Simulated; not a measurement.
# Single-point calculation, with input and output: Si5H10OF4

- system: Si5H10OF4
- method: RKS PBE0-D4/def2-TZVPP

The geometry is the reactant side of a reaction. The reaction was set up to form Si1–O7 and F2–H6 and to break Si1–F2 and H6–O7 (atoms counted from 1 in the order of the input); sticks are drawn by distance alone. The geometry comes from this level: PBE0-D4/def2-TZVP.

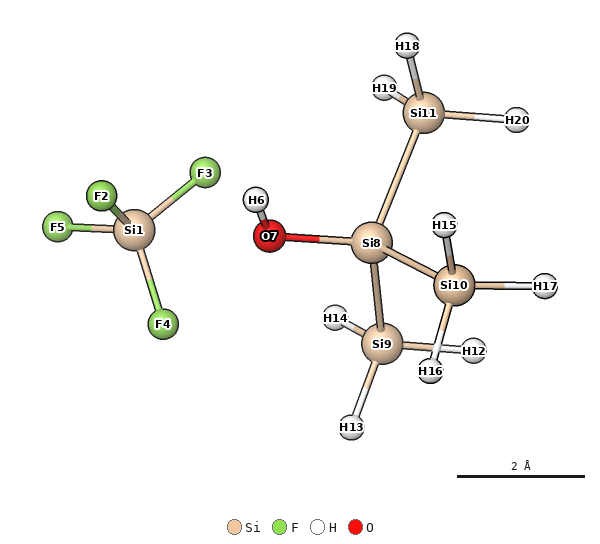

Figure 1. The structure (ball-and-stick view, seen at a tilt; atoms are numbered from 1 in the order of the input). Bond lengths as drawn: F–Si 1.56 to 1.57 Å, H–O 0.96 Å, H–Si 1.49 Å, O–Si 1.68 Å and Si–Si 2.34 to 2.35 Å.

**The input**
```yaml
crystal:
  periodic: [false, false, false]
  atoms:
    - {symbol: Si, position_ang: [-2.176513, 1.932986, -1.654612]}
    - {symbol: F, position_ang: [-1.716210, 3.243756, -0.934396]}
    - {symbol: F, position_ang: [-0.978295, 1.212797, -2.356821]}
    - {symbol: F, position_ang: [-2.943324, 0.965946, -0.696738]}
    - {symbol: F, position_ang: [-3.180896, 2.361797, -2.780041]}
    - {symbol: H, position_ang: [0.127084, 2.019418, 0.684235]}
    - {symbol: O, position_ang: [-0.361453, 1.232892, 0.432362]}
    - {symbol: Si, position_ang: [0.455309, -0.228890, 0.514032]}
    - {symbol: Si, position_ang: [-1.082041, -1.916820, 0.002329]}
    - {symbol: Si, position_ang: [1.311685, -0.596009, 2.669327]}
    - {symbol: Si, position_ang: [2.243592, -0.305108, -1.006382]}
    - {symbol: H, position_ang: [-0.352065, -3.210082, 0.115349]}
    - {symbol: H, position_ang: [-2.220367, -1.919716, 0.958104]}
    - {symbol: H, position_ang: [-1.599092, -1.780901, -1.384740]}
    - {symbol: H, position_ang: [2.224142, 0.515669, 3.060483]}
    - {symbol: H, position_ang: [0.223030, -0.685269, 3.679733]}
    - {symbol: H, position_ang: [2.085006, -1.867380, 2.675442]}
    - {symbol: H, position_ang: [3.136268, 0.870645, -0.801147]}
    - {symbol: H, position_ang: [1.771790, -0.302081, -2.416162]}
    - {symbol: H, position_ang: [3.032451, -1.543545, -0.760356]}
basis:
  gaussian: {orbitals: def2-TZVPP}
hamiltonian: {xc: pbe0, dispersion: d4}
output: {orbitals: {seedname: orbitals}}
```

Hardware: 4 CPU threads and a GPU, shared host.

Launch command:
```bash
dft run in.yaml --threads 4 --pin off --events-out ev --progress --plain --max-ram 66560MiB --backend cuda --devices 0, --max-vram 37GiB
```

**Log**
```
Functional definition: PBE0
  name "PBE0"
  cite "Adamo & Barone, J. Chem. Phys. 110, 6158 (1999) doi:10.1063/1.478522"
  cite "Perdew, Burke & Ernzerhof, Phys. Rev. Lett. 77, 3865 (1996) doi:10.1103/PhysRevLett.77.3865"
  parent pbe
  parameter a = 0.25
  parameter kappa = 0.804
  parameter beta = 0.06672455060314922
  exchange = (1 - a)*pbe_x(kappa = kappa, mu = beta*pi^2/3) + a*exact_x
  correlation = pbe_c(beta = beta)
2820 factors; their error is unknown
mean field evaluation 1: about -52443.7266 eV, gradient 7.5e1 eV
mean field evaluation 2: about -52432.6822 eV, gradient 1.1e2 eV
mean field evaluation 4: about -52451.8060 eV, gradient 5.4e0 eV
mean field evaluation 8: about -52451.8433 eV, gradient 4.4e-2 eV
mean field evaluation 16: about -52451.9684 eV, gradient 6.7e-5 eV
mean field -52451.96844877 eV, -1927.5742872712 hartree, gradient 6.7e-5 eV, S^2 0.000000; 0 other end points of the search recorded, 0 dependent functions left out
reference -52451.96849883 eV, -1927.5742891107 hartree; 62, 62 occupied and 443, 443 virtual orbitals, 2820 factors
Total energy: -52452.53940897 eV, -1927.5952696716 hartree
```

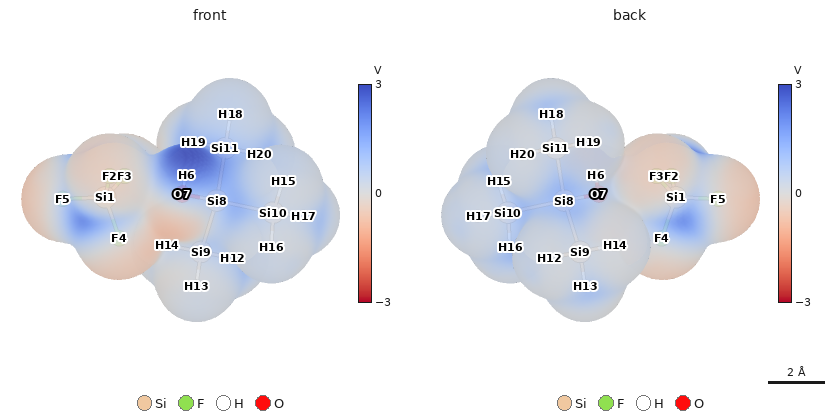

Figure 2. The molecular electrostatic potential painted on the density surface at 0.002 e/bohr³, seen at a tilt and from behind; the colour scale runs from red (negative) to blue (positive).

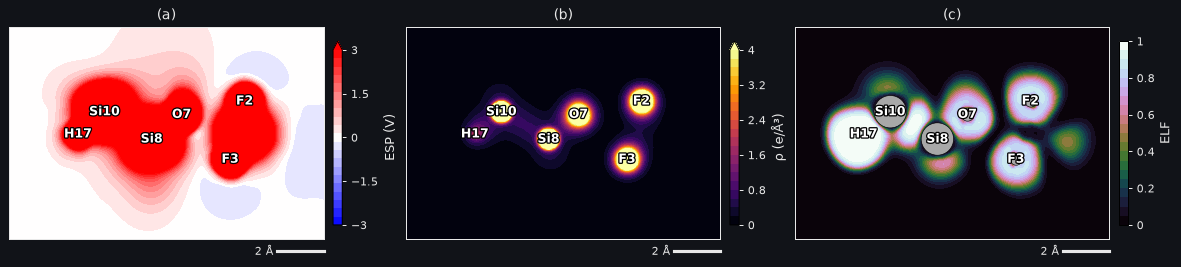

Figure 3. (a) electrostatic potential; (b) total electron density; (c) ELF on the plane of atoms O7, Si8 and Si10. Grey discs, where drawn, cover atomic cores. The section cuts through F, O, Si and H sites. Si–H (1.49 Å): ρ is about 0.79 e/Å³ halfway; the ELF climbs to about 1 towards the hydrogen, as it does in any bond to H.

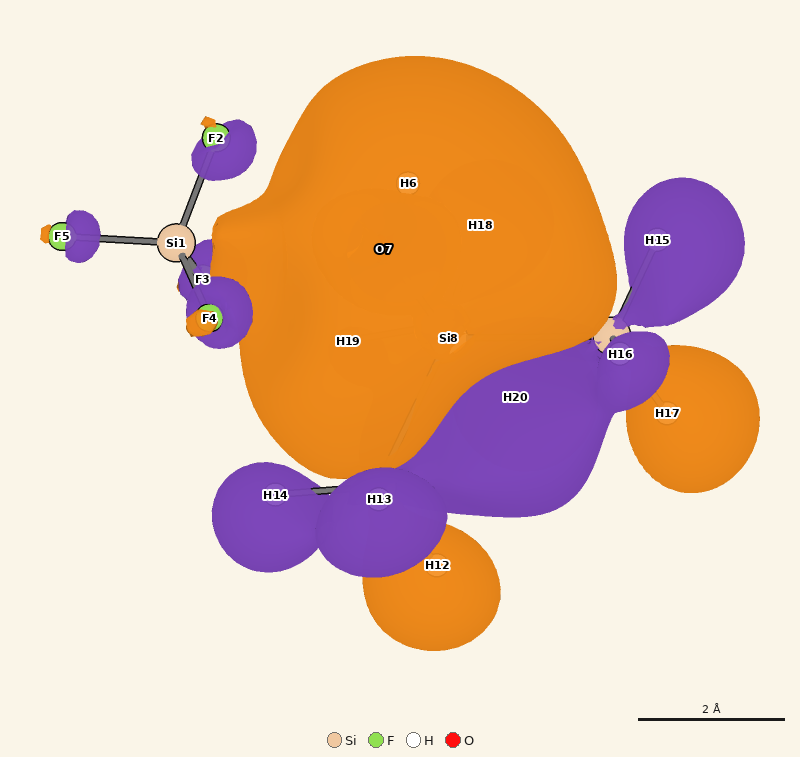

Figure 4. One frontier orbital at ±0.04 Å⁻³ᐟ² (orange and purple are the two phases), seen at an oblique angle. The LUMO, at −1.16 eV. It lies mainly on Si8 (30 %), Si10 (10 %), Si9 (10 %), Si11 (10 %) and O7 (10 %).

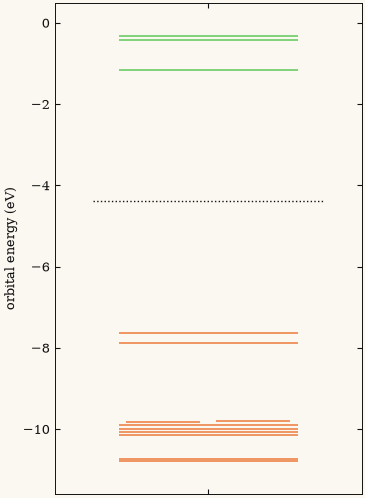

Figure 5. Orbital energies near the frontier; the dotted line parts filled from empty levels, and levels within 0.02 eV of each other stand side by side. Highest filled −7.62 eV, lowest empty −1.16 eV, 6.46 eV apart.

**Key numbers**

| quantity | value |
| --- | --- |
| outcome | converged |
| total energy | −52452.5394 eV |
| mean-field energy | −52451.9685 eV |
| dispersion energy | −0.5709 eV |
| SCF solution under orbital rotations | stable |
| HOMO | −7.62 eV |
| LUMO | −1.16 eV |
| wall time | 10 s (CPU time 7.3 s) |
| peak memory | 1.2 GiB |

Hardware used: one NVIDIA H100 GPU, with 4 threads of AMD EPYC 7R13. The machine and GPU were shared with other jobs. The program was a development build.
